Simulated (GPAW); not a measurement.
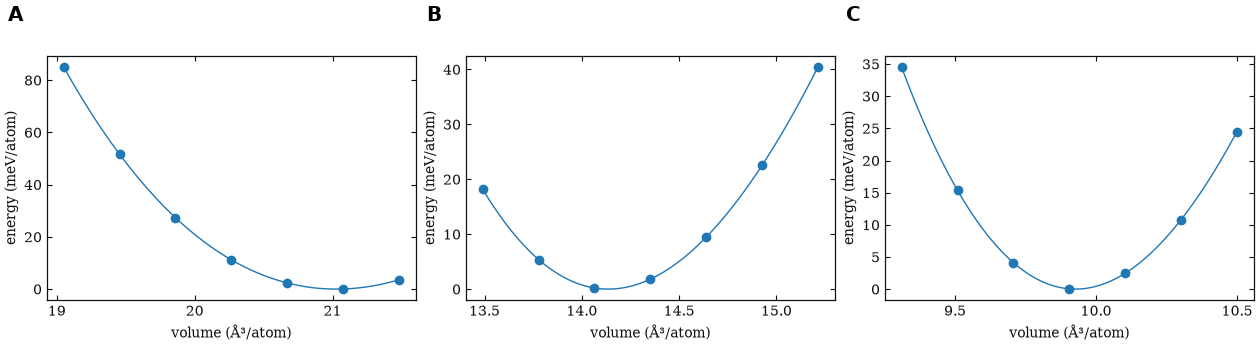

Each panel shows the energy against volume for one of these solids: HfB₂, P6/mmm (No. 191); HfPbO₃, Pm-3m (No. 221); PtSe₂, P-3m1 (No. 164).

Calculation (GPAW 26.7.0): PAW DFT in plane waves, on a grid or in atomic orbitals, no spin polarisation; energies at scaled volumes of the given cell, shape and fractions fixed, counted from the fit's minimum, third-order Birch-Murnaghan fit. Level: r2SCAN.

### Match the panels to the solids.

A is PtSe₂ (energy from 0.06 meV/atom to 85.04 meV/atom, V0 21.03 Å³/atom, B0 121 GPa); B is HfPbO₃ (energy from 0.20 meV/atom to 40.44 meV/atom, V0 14.14 Å³/atom, B0 181 GPa); C is HfB₂ (energy from 0.04 meV/atom to 34.54 meV/atom, V0 9.927 Å³/atom, B0 260 GPa).

For HfB₂, limits of the calculation: the fit and the printed pressures don't fully agree, or the minimum lies near the end of the range; shape and atomic fractions are frozen while scaling, which makes layered, chain and framework solids too stiff.

For HfPbO₃, limits of the calculation: the fit and the printed pressures don't fully agree, or the minimum lies near the end of the range; spin-orbit coupling left out, heavy elements.

For PtSe₂, limits of the calculation: the fit and the printed pressures don't fully agree, or the minimum lies near the end of the range; spin-orbit coupling left out, heavy elements; shape and atomic fractions are frozen while scaling, which makes layered, chain and framework solids too stiff.

Time and hardware: 3 timed runs behind this (r2SCAN equation of state; inputs of 3 to 5 atoms) needed 2 to 10 min of wall time each, on 1 to 4 threads or MPI ranks of Arm Neoverse V2. The hosts were shared with other jobs, which can slow a run.
